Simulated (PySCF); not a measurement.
# CH3P (phosphethene) at 6 levels

We compute a comparison of 6 runs (B3LYP/STO-3G, PBE0/STO-3G, SVWN5/STO-3G, CCSDT/STO-3G, CISD/STO-3G, FCI/STO-3G) of CH3P (phosphethene). The job is set up through a Python script.

The calculation is run with PySCF 2.14.0.

**1. Starting point**

CH3P: 5 atoms, total charge 0, spin state singlet. SMILES: `C=P`. The start is not the relaxed shape.

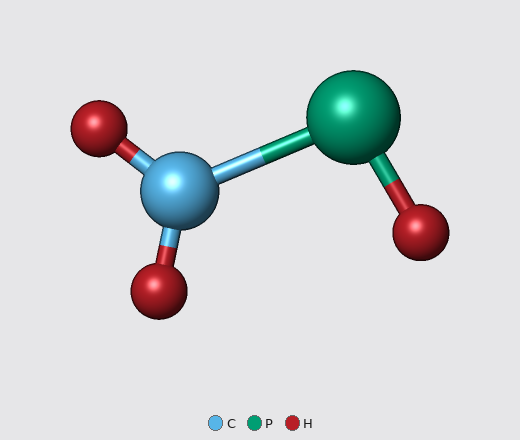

Viewed from a chosen angle; carbon blue, phosphorus teal, hydrogen red.

**2. A single-point energy at B3LYP/STO-3G (run 1)**

calc.py reads:

```python
from pyscf import gto, dft

system = gto.M(
    atom='''
C     -0.770345    -1.411144    -0.009532
P      1.408299     1.467788     1.079846
H     -0.966801    -3.041335     1.196378
H     -1.800926    -1.475319    -1.762933
H      1.040389     3.020463    -1.048477
''',
    unit='bohr',
    max_memory=1860,
    basis='sto-3g',
    verbose=3,
    charge=0,
)

mf = dft.RKS(system, xc='b3lyp')
mf.grids.level = 5
mf.conv_tol = 1e-10
mf.kernel()
if not mf.converged:
    mf = mf.newton().run(mf.mo_coeff, mf.mo_occ)

etot = mf.e_tot
print(f'total energy: {etot:.8f} hartree')
```

Command:

```
$ OMP_NUM_THREADS=1 python calc.py
```

The log of the run:

```text
converged SCF energy = -376.807644180361
total energy: -376.80764418 hartree
```

It took 4.2 s on 1 thread of Intel Xeon Platinum 8259CL at 2.50GHz (Skylake/Cascade Lake), shared host; peak memory 0.19 GiB.

**3. A single-point energy at PBE0/STO-3G (run 2)**

calc.py reads:

```python
from pyscf import gto, dft

mol = gto.M(
    atom=[
    ('C', (-0.407649, -0.746745, -0.005044)),
    ('P', (0.745240, 0.776720, 0.571430)),
    ('H', (-0.511609, -1.609405, 0.633096)),
    ('H', (-0.953009, -0.780705, -0.932904)),
    ('H', (0.550550, 1.598360, -0.554830)),
],
    basis='sto-3g',
    max_memory=1860,
    verbose=4,
)

calc0 = dft.RKS(mol, xc='pbe0')
calc0.grids.level = 5
calc0.conv_tol = 1e-10
calc0.kernel()
if not calc0.converged:
    calc0 = calc0.newton().run(calc0.mo_coeff, calc0.mo_occ)

etot = calc0.e_tot
print('E = %.10f Eh' % etot)
```

Command:

```
$ OMP_NUM_THREADS=1 python calc.py
```

The log of the run:

```text
PySCF version 2.14.0

[INPUT] num. atoms = 5
[INPUT] num. electrons = 24
[INPUT] charge = 0
[INPUT] spin (= nelec alpha-beta = 2S) = 0
[INPUT] symmetry False subgroup None
[INPUT] Mole.unit = angstrom
[INPUT] Symbol           X                Y                Z      unit          X                Y                Z       unit  Magmom
[INPUT]  1 C     -0.407649000000  -0.746745000000  -0.005044000000 AA   -0.770344964953  -1.411143534888  -0.009531778572 Bohr   0.0
[INPUT]  2 P      0.745240000000   0.776720000000   0.571430000000 AA    1.408299497071   1.467788075472   1.079846199360 Bohr   0.0
[INPUT]  3 H     -0.511609000000  -1.609405000000   0.633096000000 AA   -0.966800892863  -3.041334673506   1.196378050558 Bohr   0.0
[INPUT]  4 H     -0.953009000000  -0.780705000000  -0.932904000000 AA   -1.800926004246  -1.475318634079  -1.762933060511 Bohr   0.0
[INPUT]  5 H      0.550550000000   1.598360000000  -0.554830000000 AA    1.040388717879   3.020462648460  -1.048476745692 Bohr   0.0

nuclear repulsion = 43.0739224477495
number of shells = 11
number of NR pGTOs = 51
number of NR cGTOs = 17
basis = sto-3g
ecp = {}

******** <class 'pyscf.dft.rks.RKS'> ********
method = RKS
initial guess = minao
damping factor = 0
level_shift factor = 0
DIIS = <class 'pyscf.scf.diis.CDIIS'>
diis_start_cycle = 1
diis_space = 8
diis_damp = 0
SCF conv_tol = 1e-10
SCF conv_tol_grad = None
SCF max_cycles = 50
direct_scf = True
direct_scf_tol = 1e-13
XC library pyscf.dft.libxc version 7.0.0
    S. Lehtola, C. Steigemann, M. J.T. Oliveira, and M. A.L. Marques.,  SoftwareX 7, 1–5 (2018)
XC functionals = pbe0
radial grids:
    Treutler-Ahlrichs [JCP 102, 346 (1995); DOI:10.1063/1.469408] (M4) radial grids

becke partition: Becke, JCP 88, 2547 (1988); DOI:10.1063/1.454033
pruning grids: <function nwchem_prune>
grids dens level: 5
symmetrized grids: False
atomic radii adjust function: <function treutler_atomic_radii_adjust>
small_rho_cutoff = 0
Set gradient conv threshold to 1e-05
Initial guess from minao.
tot grids = 157192
init E= -376.241785322709
  HOMO = -0.183932869807051  LUMO = -0.0688008688210268  gap/eV = 3.13290
cycle= 1 E= -376.620364391277  delta_E= -0.379  |g|= 0.122  |ddm|= 2.71
  HOMO = -0.112176089755022  LUMO = 0.0603595395957095  gap/eV = 4.69493
cycle= 2 E= -376.601275481993  delta_E= 0.0191  |g|= 0.258  |ddm|= 0.498
  HOMO = -0.12299805782608  LUMO = 0.0445955764532567  gap/eV = 4.56046
cycle= 3 E= -376.620882090969  delta_E= -0.0196  |g|= 0.112  |ddm|= 0.51
  HOMO = -0.128179016618762  LUMO = 0.0390372191508475  gap/eV = 4.55019
cycle= 4 E= -376.62580173969  delta_E= -0.00492  |g|= 0.00703  |ddm|= 0.158
  HOMO = -0.127857738077138  LUMO = 0.0398046263710062  gap/eV = 4.56233
cycle= 5 E= -376.625821320637  delta_E= -1.96e-05  |g|= 0.00069  |ddm|= 0.0126
  HOMO = -0.12788654398328  LUMO = 0.0398382400127386  gap/eV = 4.56402
cycle= 6 E= -376.625821556792  delta_E= -2.36e-07  |g|= 3.08e-05  |ddm|= 0.00142
  HOMO = -0.127889957336053  LUMO = 0.039834905869375  gap/eV = 4.56403
cycle= 7 E= -376.625821557281  delta_E= -4.89e-10  |g|= 2.17e-06  |ddm|= 7.24e-05
  HOMO = -0.127889441807431  LUMO = 0.0398348303666676  gap/eV = 4.56401
cycle= 8 E= -376.625821557283  delta_E= -2.33e-12  |g|= 1.21e-07  |ddm|= 3.61e-06
  HOMO = -0.127889427556311  LUMO = 0.0398348110547486  gap/eV = 4.56401
Extra cycle  E= -376.625821557284  delta_E= -2.27e-13  |g|= 3.53e-07  |ddm|= 6.87e-07
converged SCF energy = -376.625821557284
E = -376.6258215573 Eh
```

It took 3.6 s on 1 thread of Intel Xeon Platinum 8259CL at 2.50GHz (Skylake/Cascade Lake), shared host; peak memory 0.19 GiB.

Runs 3 to 5 aren't shown in full; the table further down has their settings and results.

**4. The energy at FCI/STO-3G (run 6)**

input.py reads:

```python
from pyscf import gto, scf, mcscf
from pyscf import fci

system = gto.Mole()
system.atom = '''
C     -0.407649    -0.746745    -0.005044
P      0.745240     0.776720     0.571430
H     -0.511609    -1.609405     0.633096
H     -0.953009    -0.780705    -0.932904
H      0.550550     1.598360    -0.554830
'''
system.charge = 0
system.max_memory = 1860
system.verbose = 4
system.basis = 'sto-3g'
system.build()

myscf = scf.RHF(system)
myscf.conv_tol = 1e-10
myscf.kernel()
if not myscf.converged:
    myscf = myscf.newton().run(myscf.mo_coeff, myscf.mo_occ)

cas = mcscf.CASCI(myscf, myscf.mo_coeff.shape[-1] - 6, (system.nelec[0] - 6, system.nelec[1] - 6))  # full CI above the frozen core
cas.fcisolver = fci.direct_spin0.FCI(system)  # even spin states alone
cas.kernel()
print('<S^2> = %.4f' % cas.fcisolver.spin_square(cas.ci, cas.ncas, cas.nelecas)[0])
energy = cas.e_tot
print('Final energy', energy)
```

Command:

```
$ OMP_NUM_THREADS=1 python input.py
```

The log of the run:

```text
PySCF version 2.14.0

[INPUT] num. atoms = 5
[INPUT] num. electrons = 24
[INPUT] charge = 0
[INPUT] spin (= nelec alpha-beta = 2S) = 0
[INPUT] symmetry False subgroup None
[INPUT] Mole.unit = angstrom
[INPUT] Symbol           X                Y                Z      unit          X                Y                Z       unit  Magmom
[INPUT]  1 C     -0.407649000000  -0.746745000000  -0.005044000000 AA   -0.770344964953  -1.411143534888  -0.009531778572 Bohr   0.0
[INPUT]  2 P      0.745240000000   0.776720000000   0.571430000000 AA    1.408299497071   1.467788075472   1.079846199360 Bohr   0.0
[INPUT]  3 H     -0.511609000000  -1.609405000000   0.633096000000 AA   -0.966800892863  -3.041334673506   1.196378050558 Bohr   0.0
[INPUT]  4 H     -0.953009000000  -0.780705000000  -0.932904000000 AA   -1.800926004246  -1.475318634079  -1.762933060511 Bohr   0.0
[INPUT]  5 H      0.550550000000   1.598360000000  -0.554830000000 AA    1.040388717879   3.020462648460  -1.048476745692 Bohr   0.0

nuclear repulsion = 43.0739224477495
number of shells = 11
number of NR pGTOs = 51
number of NR cGTOs = 17
basis = sto-3g
ecp = {}

******** <class 'pyscf.scf.hf.RHF'> ********
method = RHF
initial guess = minao
damping factor = 0
level_shift factor = 0
DIIS = <class 'pyscf.scf.diis.CDIIS'>
diis_start_cycle = 1
diis_space = 8
diis_damp = 0
SCF conv_tol = 1e-10
SCF conv_tol_grad = None
SCF max_cycles = 50
direct_scf = True
direct_scf_tol = 1e-13
Set gradient conv threshold to 1e-05
Initial guess from minao.
init E= -375.392755626135
  HOMO = -0.134070797877207  LUMO = 0.0344043320567889  gap/eV = 4.58444
cycle= 1 E= -375.865674106861  delta_E= -0.473  |g|= 0.252  |ddm|= 2.65
  HOMO = -0.181226662795744  LUMO = 0.174762713055389  gap/eV = 9.68696
cycle= 2 E= -375.869092275073  delta_E= -0.00342  |g|= 0.264  |ddm|= 0.721
  HOMO = -0.173922184484599  LUMO = 0.189047964767106  gap/eV = 9.87692
cycle= 3 E= -375.894387927056  delta_E= -0.0253  |g|= 0.0203  |ddm|= 0.386
  HOMO = -0.186787801529559  LUMO = 0.181380774748327  gap/eV = 10.01838
cycle= 4 E= -375.894620255322  delta_E= -0.000232  |g|= 0.00338  |ddm|= 0.0442
  HOMO = -0.18519313646739  LUMO = 0.182464316384641  gap/eV = 10.00447
cycle= 5 E= -375.894628200323  delta_E= -7.95e-06  |g|= 0.000742  |ddm|= 0.0102
  HOMO = -0.185147944886382  LUMO = 0.182493920232793  gap/eV = 10.00404
cycle= 6 E= -375.894628542469  delta_E= -3.42e-07  |g|= 0.000258  |ddm|= 0.00162
  HOMO = -0.185159426884216  LUMO = 0.182496102421562  gap/eV = 10.00442
cycle= 7 E= -375.89462862076  delta_E= -7.83e-08  |g|= 0.000143  |ddm|= 0.000909
  HOMO = -0.185139353281281  LUMO = 0.182506606851033  gap/eV = 10.00416
cycle= 8 E= -375.894628661033  delta_E= -4.03e-08  |g|= 2.69e-05  |ddm|= 0.00116
  HOMO = -0.185139649822158  LUMO = 0.182511070105684  gap/eV = 10.00429
cycle= 9 E= -375.894628661981  delta_E= -9.48e-10  |g|= 1.24e-06  |ddm|= 0.000187
  HOMO = -0.185138907880915  LUMO = 0.182510625327174  gap/eV = 10.00425
cycle= 10 E= -375.894628661982  delta_E= -1.59e-12  |g|= 1.97e-07  |ddm|= 7.97e-06
  HOMO = -0.185139018410729  LUMO = 0.182510646406085  gap/eV = 10.00426
Extra cycle  E= -375.894628661983  delta_E= -3.41e-13  |g|= 6.93e-08  |ddm|= 4.51e-07
converged SCF energy = -375.894628661983

******** <class 'pyscf.mcscf.casci.CASCI'> ********
CAS (6e+6e, 11o), ncore = 6, nvir = 0
natorb = False
canonicalization = True
sorting_mo_energy = False
******** <class 'pyscf.fci.direct_spin0.FCISolver'> ********
max. cycles = 100
conv_tol = 1e-10
davidson only = False
linear dependence = 1e-14
level shift = 0.001
max iter space = 12
nroots = 1
pspace_size = 400
spin = None
Density matrix diagonal elements [1.97842143 1.98443069 1.97569629 1.95267497 1.96103968 1.65851143
 0.34318058 0.06628697 0.03458222 0.02369635 0.02147939]
CASCI converged
CASCI E = -376.094483788460  E(CI) = -27.8842705606081  S^2 = 0.0000000
<S^2> = 0.0000
Final energy -376.0944837884599
```

It took 2.4 s on 1 thread of Intel Xeon Platinum 8259CL at 2.50GHz (Skylake/Cascade Lake), shared host; peak memory 0.16 GiB.

**5. The series**

| run | level | integration grid | frozen core orbitals | energy (Eh) | dipole moment (D) of the reference | HOMO energy (eV) | LUMO energy (eV) | wall time |
| --- | --- | --- | --- | --- | --- | --- | --- | --- |
| 1 | B3LYP/STO-3G | 5 | – | -376.807644 | 0.37 | -3.31 | 0.86 | 4.2 s |
| 2 | PBE0/STO-3G | 5 | – | -376.625822 | 0.46 | -3.48 | 1.08 | 3.6 s |
| 3 | SVWN5/STO-3G | 5 | – | -375.126221 | 0.53 | -2.54 | 0.22 | 2.9 s |
| 4 | CCSDT/STO-3G | – | 6 | -376.092488 | 0.62 | -5.04 | 4.97 | 1.3 s |
| 5 | CISD/STO-3G | – | 6 | -376.069835 | 0.62 | -5.04 | 4.97 | 0.93 s |
| 6 | FCI/STO-3G | – | 6 | -376.094484 | 0.62 | -5.04 | 4.97 | 2.4 s |

**6. Results**

| quantity | value |
| --- | --- |
| run 6: total energy | -376.09448 Eh |
| run 6: dipole moment (Hartree–Fock density) | 0.62 D |
| run 6: HOMO energy (Hartree–Fock orbitals) | -5.04 eV |
| run 6: LUMO energy (Hartree–Fock orbitals) | 4.97 eV |
| run 6: HOMO–LUMO gap (Hartree–Fock orbitals) | 10.00 eV |
| run 6: correlation energy (6 core orbitals frozen) | -199.9 mEh |

Against full CI in this basis: CCSDT +2.0 mEh; CISD +24.6 mEh. Among the runs that give it from their own density at one geometry, the dipole moment runs from 0.37 D (B3LYP/STO-3G) to 0.53 D (SVWN5/STO-3G). Among the runs that give it from their own density at one geometry, the HOMO–LUMO gap runs from 2.76 eV (SVWN5/STO-3G) to 4.56 eV (PBE0/STO-3G). Totals of different functionals can't be ranked against each other. All runs together took 15 s, the longest 4.2 s.
